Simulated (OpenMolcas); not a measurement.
**Multiconfigurational calculation, with input and output: Cr⁴⁺**

- system: Cr⁴⁺, among 6 point charges of −2 e at 1.59 Å, trigonal antiprism (D3d), axial distortion 0.87, whose field is part of the energies.
- method: state-averaged SS-CASPT2, IPEA shift 0.25, imaginary shift 0.1 hartree, closed shells 3s 3p correlated, active space 2 electrons in the shell 3d, basis ANO-RCC-VDZP, DKH2 scalar Hamiltonian, spin-orbit coupling by RASSI with atomic mean-field integrals (OpenMolcas)

Key numbers:

```tsv
quantity	value
outcome	converged
energy of the lowest spin-free term	−1062.25805 hartree
energy of the lowest spin-orbit level	−1062.25826 hartree
CASPT2 correlation energy	−0.2331 hartree
largest spread among components of a term	79.0 cm⁻¹
lowest reference weight	0.954
hardware	1 thread of Arm Neoverse V1, 24 GiB of memory available, shared host
wall time	1.8 s
```

Remarks:

The components of ³E, which symmetry makes degenerate, are split by 79 cm⁻¹ in CASPT2, and those of 2 more by over 50 cm⁻¹. This is an artefact; the levels of such states rest on averages and are uncertain by about as much. Limits: point charges lack covalency, field too small at true ligand charges.

Input:
```
&GATEWAY
Coord
1

Cr 0.0 0.0 0.0
Basis=ANO-RCC-VDZP
Group=XYZ
NoMove
AngMom=0.0 0.0 0.0
AMFI
XField
3 Angstrom 0
0.000000 1.174518 1.071731 -2.000000
1.017162 -0.587259 1.071731 -2.000000
1.017162 0.587259 -1.071731 -2.000000
&SEWARD
&RASSCF
FileOrb=start.orb
Symmetry=1
Spin=3
nActEl=2 0 0
Inactive=3 6
Ras2=5 0
CIRoot=10 10 1
SDav=10
CIMx=300
Iter=120 100
PrWF=0.3
OrbListing=Nothing
MaxOrb=0
>>> COPY $Project.JobIph JOB001
&RASSCF
FileOrb=start.orb
Symmetry=1
Spin=1
nActEl=2 0 0
Inactive=3 6
Ras2=5 0
CIRoot=15 15 1
SDav=15
CIMx=300
Iter=120 100
PrWF=0.3
OrbListing=Nothing
MaxOrb=0
>>> COPY $Project.JobIph JOB002
&RASSI
NrOfJobIphs=2 10 15
1 2 3 4 5 6 7 8 9 10
1 2 3 4 5 6 7 8 9 10 11 12 13 14 15
IphNames
JOB001
JOB002
EJob
SpinOrbit
DIPRint=1.0
SOCoupling=1000.0
Subsets=2
Property=9
'ANGMOM' 1 'ANGMOM' 2 'ANGMOM' 3 'MLTPL  1' 1 'MLTPL  1' 2 'MLTPL  1' 3
'AMFI' 1 'AMFI' 2 'AMFI' 3
SOProperty=3
'ANGMOM' 1 'ANGMOM' 2 'ANGMOM' 3
>>> COPY JOB001 $Project.JobIph
&CASPT2
Multistate=10 1 2 3 4 5 6 7 8 9 10
NoMult
Frozen=2 3
IPEA=0.25
Imaginary=0.1
MaxIter=60
WThr=0.0 0.3 0.05
PrWF=0.5
NoMix
>>> COPY JOB002 $Project.JobIph
&CASPT2
Multistate=15 1 2 3 4 5 6 7 8 9 10 11 12 13 14 15
NoMult
Frozen=2 3
IPEA=0.25
Imaginary=0.1
MaxIter=60
WThr=0.0 0.3 0.05
PrWF=0.5
NoMix
```

The file start.orb holds starting orbitals from an earlier step. A driver script formed the levels outside the program, from RASSI's spin-orbit matrix and the CASPT2 energies (for multi-state variants, the effective Hamiltonian), averaged over the components of each term or state. The log and the time are those of the CASPT2 step.

Command:
```bash
OMP_NUM_THREADS=1 MOLCAS_MEM=1689 MOLCAS_PROJECT=a pymolcas a.inp > a.log  # once for each step of the input, in one work folder
```

Log (extracts):
```
--- CASPT2 ---
Orbital specifications:
      -----------------------

      Symmetry species                           1   2
                                                ag  au
      Frozen orbitals                            2   3
      Inactive orbitals                          1   3
      Active orbitals                            5   0
      Secondary orbitals                         7  13
      Deleted orbitals                           0   0
      Number of basis functions                 15  19
Type of calculation                        SS-CASPT2
      Fock operator                              state-specific
      IPEA shift                                 0.25
      Real shift                                 0.00
      Imaginary shift                            0.10
      The input orbitals will be transformed to quasi-canonical
Reference energy:       -1062.0249551786
      E2 (Non-variational):      -0.2330309642
      Shift correction:          -0.0000665635
      E2 (Variational):          -0.2330975277
      Total energy:           -1062.2580527063
      Residual norm:              0.0000002121
      Reference weight:           0.96377
      Contributions to the CASPT2 correlation energy
      Active & Virtual Only:         -0.0048119953
      One Inactive Excited:          -0.0783984471
      Two Inactive Excited:          -0.1498205218
Reference energy:       -1062.0137699675
      E2 (Non-variational):      -0.2314435823
      Shift correction:          -0.0000852491
      E2 (Variational):          -0.2315288313
      Total energy:           -1062.2452987988
      Residual norm:              0.0000000650
      Reference weight:           0.96356
      Contributions to the CASPT2 correlation energy
      Active & Virtual Only:         -0.0042341791
      One Inactive Excited:          -0.0781881628
      Two Inactive Excited:          -0.1490212404
::    CASPT2 Root  1     Total energy:  -1062.25805271
::    CASPT2 Root  2     Total energy:  -1062.24529880
::    CASPT2 Root  3     Total energy:  -1062.24565886
::    CASPT2 Root  4     Total energy:  -1062.22123696
::    CASPT2 Root  5     Total energy:  -1062.20905079
::    CASPT2 Root  6     Total energy:  -1062.20894843
::    CASPT2 Root  7     Total energy:  -1062.18995776
::    CASPT2 Root  8     Total energy:  -1062.13301464
::    CASPT2 Root  9     Total energy:  -1062.12077205
::    CASPT2 Root 10     Total energy:  -1062.12109889
--- CASPT2 ---
Orbital specifications:
      -----------------------

      Symmetry species                           1   2
                                                ag  au
      Frozen orbitals                            2   3
      Inactive orbitals                          1   3
      Active orbitals                            5   0
      Secondary orbitals                         7  13
      Deleted orbitals                           0   0
      Number of basis functions                 15  19
Type of calculation                        SS-CASPT2
      Fock operator                              state-specific
      IPEA shift                                 0.25
      Real shift                                 0.00
      Imaginary shift                            0.10
      The input orbitals will be transformed to quasi-canonical
Reference energy:       -1061.9558957645
      E2 (Non-variational):      -0.2414311402
      Shift correction:          -0.0000734420
      E2 (Variational):          -0.2415045822
      Total energy:           -1062.1974003467
      Residual norm:              0.0000002296
      Reference weight:           0.96169
      Contributions to the CASPT2 correlation energy
      Active & Virtual Only:         -0.0070154882
      One Inactive Excited:          -0.0826750948
      Two Inactive Excited:          -0.1517405571
Reference energy:       -1061.9558957628
      E2 (Non-variational):      -0.2413705382
      Shift correction:          -0.0000734894
      E2 (Variational):          -0.2414440276
      Total energy:           -1062.1973397904
      Residual norm:              0.0000002319
      Reference weight:           0.96169
      Contributions to the CASPT2 correlation energy
      Active & Virtual Only:         -0.0070193425
      One Inactive Excited:          -0.0826373100
      Two Inactive Excited:          -0.1517138857
::    CASPT2 Root  1     Total energy:  -1062.19740035
::    CASPT2 Root  2     Total energy:  -1062.19733979
::    CASPT2 Root  3     Total energy:  -1062.19621661
::    CASPT2 Root  4     Total energy:  -1062.17890744
::    CASPT2 Root  5     Total energy:  -1062.17895156
::    CASPT2 Root  6     Total energy:  -1062.14526395
::    CASPT2 Root  7     Total energy:  -1062.14500927
::    CASPT2 Root  8     Total energy:  -1062.12446233
::    CASPT2 Root  9     Total energy:  -1062.11873909
::    CASPT2 Root 10     Total energy:  -1062.09224192
::    CASPT2 Root 11     Total energy:  -1062.07931948
::    CASPT2 Root 12     Total energy:  -1062.07931101
::    CASPT2 Root 13     Total energy:  -1062.05764191
::    CASPT2 Root 14     Total energy:  -1062.05776497
::    CASPT2 Root 15     Total energy:  -1061.95422563
```

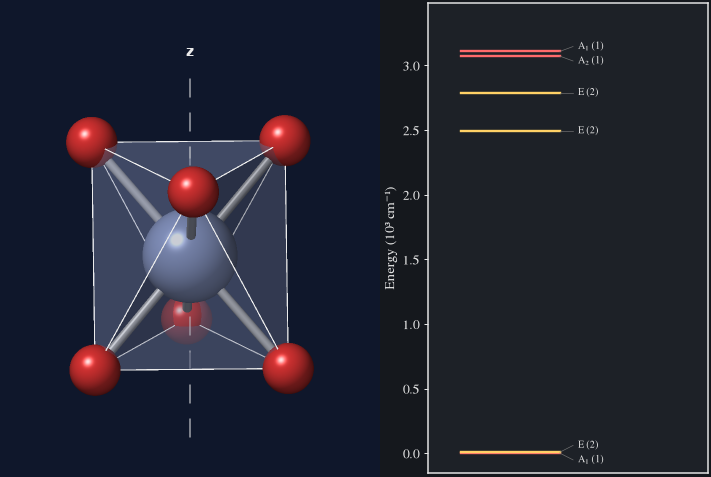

Cr⁴⁺ (3d²) among 6 point charges of −2 e at 1.59 Å, arranged as: trigonal antiprism (D3d), axial distortion 0.87, with its levels. Labels give the representation in O, Td, D4 or D3 as the site allows (double group for half-integer spin) where it could be assigned and, in brackets, the degeneracy; spin-free states, where drawn, share the zero of the spin-orbit levels. The ground level is A₁, non-degenerate, 100 % from states of spin multiplicity 3. The next level lies at 7.8 cm⁻¹ (E).
